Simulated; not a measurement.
# C₄H₇N: a spread of methods and bases

Aim: run C₄H₇N under a spread of inputs, and see what each costs and gives.

Computed with an electronic-structure code, Gaussian basis. Level: the settings change from run to run.

**1. The geometry**

An earlier PBE0-D4 in a triple-zeta def2 set relaxation fixed the geometry.

SMILES `NC1C=CC1`, 12 atoms, charge 0, spin multiplicity 1.

Atoms are counted from 1 here; the program's logs count them from 0.

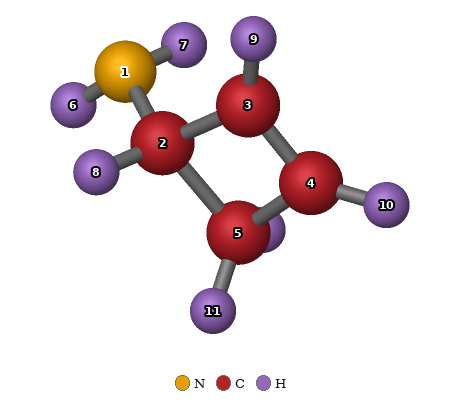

The geometry (nitrogen amber, carbon red, hydrogen purple); atoms are numbered from 1 in the order of the file.

**2. rPW86-PBE/def2-TZVPP**

Set apart from the defaults: D3(BJ) dispersion, the search for lower states set to light.

File in.yaml:

```yaml
crystal:
  periodic: [false, false, false]
  atoms:
    - {symbol: N, position_ang: [-1.490154, 0.836470, 0.470315]}
    - {symbol: C, position_ang: [-0.472704, -0.181573, 0.455624]}
    - {symbol: C, position_ang: [0.909737, 0.250693, 0.878309]}
    - {symbol: C, position_ang: [1.494472, -0.172385, -0.243222]}
    - {symbol: C, position_ang: [0.213449, -0.634423, -0.888079]}
    - {symbol: H, position_ang: [-2.360780, 0.492732, 0.084711]}
    - {symbol: H, position_ang: [-1.202312, 1.638459, -0.077796]}
    - {symbol: H, position_ang: [-0.842157, -1.042126, 1.024119]}
    - {symbol: H, position_ang: [1.270629, 0.717445, 1.787956]}
    - {symbol: H, position_ang: [2.527283, -0.212164, -0.570444]}
    - {symbol: H, position_ang: [0.144315, -1.698926, -1.135688]}
    - {symbol: H, position_ang: [-0.114778, -0.049302, -1.751805]}
basis:
  gaussian: {orbitals: def2-TZVPP}
hamiltonian: {xc: {name: rPW86-PBE}, dispersion: d3bj}
scf: {lower_state_search: light}
output: {forces: true}
```

The run is started by

```
$ dft run in.yaml --threads 4 --pin off --events-out ev --progress --plain --max-ram 10444MiB
```

The log of the run (excerpt; [...] marks lines left out):

```text
Functional definition: rPW86-PBE
  name "rPW86-PBE"
  cite "Murray, Lee & Langreth, J. Chem. Theory Comput. 5, 2754 (2009) doi:10.1021/ct900365q"
  cite "Perdew, Burke & Ernzerhof, Phys. Rev. Lett. 77, 3865 (1996) doi:10.1103/PhysRevLett.77.3865"
  parent pbe
[...]
1288 factors; their error is unknown
[...]
mean field -5765.58584859 eV, -211.8813718814 hartree, gradient 6.0e-5 eV, S^2 0.000000; 0 other end points of the search recorded, 0 dependent functions left out
[...]
reference -5765.58595865 eV, -211.8813759258 hartree; 19, 19 occupied and 234, 234 virtual orbitals, 1288 factors
Total energy: -5765.82692192 eV, -211.8902311629 hartree
Atom 0 at    -1.490154     0.836470     0.470315 Å, force    -0.246483     0.237555     0.254692 eV/Å
Atom 1 at    -0.472704    -0.181573     0.455624 Å, force    -0.100289    -0.233090     0.227868 eV/Å
Atom 2 at     0.909737     0.250693     0.878309 Å, force     0.065661     0.229635     0.508470 eV/Å
Atom 3 at     1.494472    -0.172385    -0.243222 Å, force     0.465123    -0.069029    -0.319088 eV/Å
Atom 4 at     0.213449    -0.634423    -0.888079 Å, force    -0.010790    -0.204229    -0.409018 eV/Å
Atom 5 at    -2.360780     0.492732     0.084711 Å, force    -0.237867    -0.054605    -0.099377 eV/Å
Atom 6 at    -1.202312     1.638459    -0.077796 Å, force     0.041907     0.216435    -0.138721 eV/Å
Atom 7 at    -0.842157    -1.042126     1.024119 Å, force    -0.054099    -0.091042     0.053091 eV/Å
Atom 8 at     1.270629     0.717445     1.787956 Å, force     0.030042     0.048814     0.096023 eV/Å
Atom 9 at     2.527283    -0.212164    -0.570444 Å, force     0.103937    -0.008162    -0.036705 eV/Å
Atom 10 at     0.144315    -1.698926    -1.135688 Å, force    -0.011927    -0.109628    -0.046186 eV/Å
Atom 11 at    -0.114778    -0.049302    -1.751805 Å, force    -0.045216     0.037346    -0.091047 eV/Å
Dipole moment:    -0.026987    -0.062372    -0.233624 e Å
```

Run time: 5.5 s. Hardware: 4 threads of Arm Neoverse V2, shared host.

Largest force 0.568 eV/Å, dipole 1.17 D.

**3. PBE/STO-3G**

Options: D3(BJ) dispersion.

in.yaml, as its differences from that of step 2:

```diff
@@ -16,5 +16,3 @@
 basis:
-  gaussian: {orbitals: def2-TZVPP}
-hamiltonian: {xc: {name: rPW86-PBE}, dispersion: d3bj}
-scf: {lower_state_search: light}
-output: {forces: true}
+  gaussian: {orbitals: STO-3G}
+hamiltonian: {xc: {name: PBE}, dispersion: d3bj}
```

Launched as before.

The log of the run:

```text
Functional definition: PBE
  name "PBE"
  cite "Perdew, Burke & Ernzerhof, Phys. Rev. Lett. 77, 3865 (1996) doi:10.1103/PhysRevLett.77.3865"
  parent pbe
  parameter kappa = 0.804
  parameter beta = 0.06672455060314922
  exchange = pbe_x(kappa = kappa, mu = beta*pi^2/3)
  correlation = pbe_c(beta = beta)
449 factors; integrals over basis functions are off by at most 3.8e-5 eV
mean field evaluation 1: about -5670.8912 eV, gradient 1.4e1 eV
mean field evaluation 2: about -5670.6182 eV, gradient 1.8e1 eV
mean field evaluation 4: about -5671.4367 eV, gradient 1.9e0 eV
mean field evaluation 8: about -5671.2934 eV, gradient 5.9e-2 eV
mean field -5671.29342644 eV, -208.4161892809 hartree, gradient 4.1e-5 eV, S^2 0.000000; 0 other end points of the search recorded, 0 dependent functions left out
reference -5671.29345171 eV, -208.4161902094 hartree; 19, 19 occupied and 13, 13 virtual orbitals, 449 factors
Total energy: -5671.53432015 eV, -208.4250419614 hartree
```

It took 0.35 s on 4 threads of Arm Neoverse V2, shared host.

**4. BHLYP/def2-TZVPP**

Options: charge -1, multiplicity 2, coordinates scaled by 0.96, the search for lower states set to full.

File in.yaml:

```yaml
crystal:
  periodic: [false, false, false]
  atoms:
    - {symbol: N, position_ang: [-1.430548, 0.803012, 0.451502]}
    - {symbol: C, position_ang: [-0.453796, -0.174311, 0.437399]}
    - {symbol: C, position_ang: [0.873348, 0.240665, 0.843177]}
    - {symbol: C, position_ang: [1.434693, -0.165490, -0.233494]}
    - {symbol: C, position_ang: [0.204911, -0.609046, -0.852555]}
    - {symbol: H, position_ang: [-2.266348, 0.473023, 0.081323]}
    - {symbol: H, position_ang: [-1.154220, 1.572921, -0.074684]}
    - {symbol: H, position_ang: [-0.808471, -1.000441, 0.983154]}
    - {symbol: H, position_ang: [1.219804, 0.688747, 1.716438]}
    - {symbol: H, position_ang: [2.426192, -0.203677, -0.547626]}
    - {symbol: H, position_ang: [0.138542, -1.630969, -1.090260]}
    - {symbol: H, position_ang: [-0.110187, -0.047330, -1.681733]}
basis:
  gaussian: {orbitals: def2-TZVPP}
total_charge: -1
magnetization: {spin_polarized: true, initial_magnetization: 1}
hamiltonian: {xc: {name: BHLYP}}
scf: {lower_state_search: full}
output: {forces: true}
```

The command is unchanged.

The log of the run (excerpt; [...] marks lines left out):

```text
Functional definition: BHLYP
  name "BHLYP"
  cite "Becke, J. Chem. Phys. 98, 1372 (1993) doi:10.1063/1.464304"
  cite "Becke, Phys. Rev. A 38, 3098 (1988) doi:10.1103/PhysRevA.38.3098"
  cite "Lee, Yang & Parr, Phys. Rev. B 37, 785 (1988) doi:10.1103/PhysRevB.37.785"
[...]
1466 factors; their error is unknown
[...]
mean field -5745.95588188 eV, -211.1599839103 hartree, gradient 2.9e-5 eV, S^2 0.753604; 11 other end points of the search recorded, 0 dependent functions left out
[...]
reference -5745.95607231 eV, -211.1599909086 hartree; 20, 19 occupied and 233, 234 virtual orbitals, 1466 factors
Total energy: -5745.95607231 eV, -211.1599909086 hartree
Atom 0 at    -1.430548     0.803012     0.451502 Å, force    -0.817451     0.992781     1.861125 eV/Å
Atom 1 at    -0.453796    -0.174311     0.437399 Å, force     0.355651    -0.266733     0.627499 eV/Å
Atom 2 at     0.873348     0.240665     0.843177 Å, force    -1.642885     2.278357     4.050467 eV/Å
Atom 3 at     1.434693    -0.165490    -0.233494 Å, force     3.718758    -1.950763    -3.641376 eV/Å
Atom 4 at     0.204911    -0.609046    -0.852555 Å, force     0.053167    -0.596495    -0.730182 eV/Å
Atom 5 at    -2.266348     0.473023     0.081323 Å, force    -2.021218    -0.732432    -0.933962 eV/Å
Atom 6 at    -1.154220     1.572921    -0.074684 Å, force     0.488382     1.491684    -0.924382 eV/Å
Atom 7 at    -0.808471    -1.000441     0.983154 Å, force    -0.837764    -1.429856     0.794176 eV/Å
Atom 8 at     1.219804     0.688747     1.716438 Å, force     0.391546     0.599121     1.292625 eV/Å
Atom 9 at     2.426192    -0.203677    -0.547626 Å, force     1.390389    -0.027530    -0.559253 eV/Å
Atom 10 at     0.138542    -1.630969    -1.090260 Å, force    -0.197506    -1.320260    -0.439906 eV/Å
Atom 11 at    -0.110187    -0.047330    -1.681733 Å, force    -0.881070     0.962125    -1.396832 eV/Å
Dipole moment:     0.266589    -0.243127    -0.106054 e Å
```

Run time: 37 s. Hardware: 4 threads of Arm Neoverse V2, shared host; peak memory 1.1 GiB.

Largest force 5.558 eV/Å, ⟨S²⟩ 0.754.

**5. SPW92/def2-TZVPP**

Options: multiplicity 3, restricted open-shell orbitals, finite nuclei, the search for lower states set to off.

File in.yaml:

```yaml
crystal:
  periodic: [false, false, false]
  atoms:
    - {symbol: N, position_ang: [-1.490154, 0.836470, 0.470315]}
    - {symbol: C, position_ang: [-0.472704, -0.181573, 0.455624]}
    - {symbol: C, position_ang: [0.909737, 0.250693, 0.878309]}
    - {symbol: C, position_ang: [1.494472, -0.172385, -0.243222]}
    - {symbol: C, position_ang: [0.213449, -0.634423, -0.888079]}
    - {symbol: H, position_ang: [-2.360780, 0.492732, 0.084711]}
    - {symbol: H, position_ang: [-1.202312, 1.638459, -0.077796]}
    - {symbol: H, position_ang: [-0.842157, -1.042126, 1.024119]}
    - {symbol: H, position_ang: [1.270629, 0.717445, 1.787956]}
    - {symbol: H, position_ang: [2.527283, -0.212164, -0.570444]}
    - {symbol: H, position_ang: [0.144315, -1.698926, -1.135688]}
    - {symbol: H, position_ang: [-0.114778, -0.049302, -1.751805]}
basis:
  gaussian: {orbitals: def2-TZVPP, nuclear_model: gaussian}
magnetization: {spin_polarized: false, initial_magnetization: 2}
hamiltonian: {xc: {name: SPW92}}
scf: {lower_state_search: off}
output: {forces: true}
```

Same command.

The log of the run (excerpt; [...] marks lines left out):

```text
Functional definition: SPW92
  name "SPW92"
  cite "Dirac, Proc. Camb. Phil. Soc. 26, 376 (1930) doi:10.1017/S0305004100016108"
  cite "Slater, Phys. Rev. 81, 385 (1951) doi:10.1103/PhysRev.81.385"
  cite "Perdew & Wang, Phys. Rev. B 45, 13244 (1992) doi:10.1103/PhysRevB.45.13244"
[...]
1288 factors; their error is unknown
[...]
mean field -5696.05018543 eV, -209.3259833929 hartree, gradient 2.7e-6 eV, S^2 2.000000; 0 other end points of the search recorded, 0 dependent functions left out
[...]
reference -5696.05022583 eV, -209.3259848776 hartree; 20, 18 occupied and 233, 235 virtual orbitals, 1288 factors
Total energy: -5696.05022583 eV, -209.3259848776 hartree
Atom 0 at    -1.490154     0.836470     0.470315 Å, force     0.818653    -0.833915    -0.147727 eV/Å
Atom 1 at    -0.472704    -0.181573     0.455624 Å, force     0.453607     0.823139     0.515810 eV/Å
[...]
Atom 4 at     0.213449    -0.634423    -0.888079 Å, force     1.021101     0.769688     0.810130 eV/Å
Atom 5 at    -2.360780     0.492732     0.084711 Å, force    -0.712841    -0.257842     0.034451 eV/Å
Atom 6 at    -1.202312     1.638459    -0.077796 Å, force     0.267064     0.531513    -0.050481 eV/Å
Atom 7 at    -0.842157    -1.042126     1.024119 Å, force    -0.308646    -0.437378     0.191772 eV/Å
Atom 8 at     1.270629     0.717445     1.787956 Å, force    -0.087238     0.243119     0.163551 eV/Å
Atom 9 at     2.527283    -0.212164    -0.570444 Å, force     0.120812     0.085116    -0.238593 eV/Å
Atom 10 at     0.144315    -1.698926    -1.135688 Å, force    -0.281493    -0.279647     0.031681 eV/Å
Atom 11 at    -0.114778    -0.049302    -1.751805 Å, force    -0.126872     0.239971    -0.660120 eV/Å
Dipole moment:    -0.210006    -0.089957    -0.245473 e Å
Checks for a lower state left out: stability, starts, cluster_reference, orbital_swaps, neighbouring_geometries, increment
```

Wall time 2.1 s (4 threads of Arm Neoverse V2, shared host).

Largest force 8.040 eV/Å, dipole 1.61 D.

(Continued in part 2 of 2.)
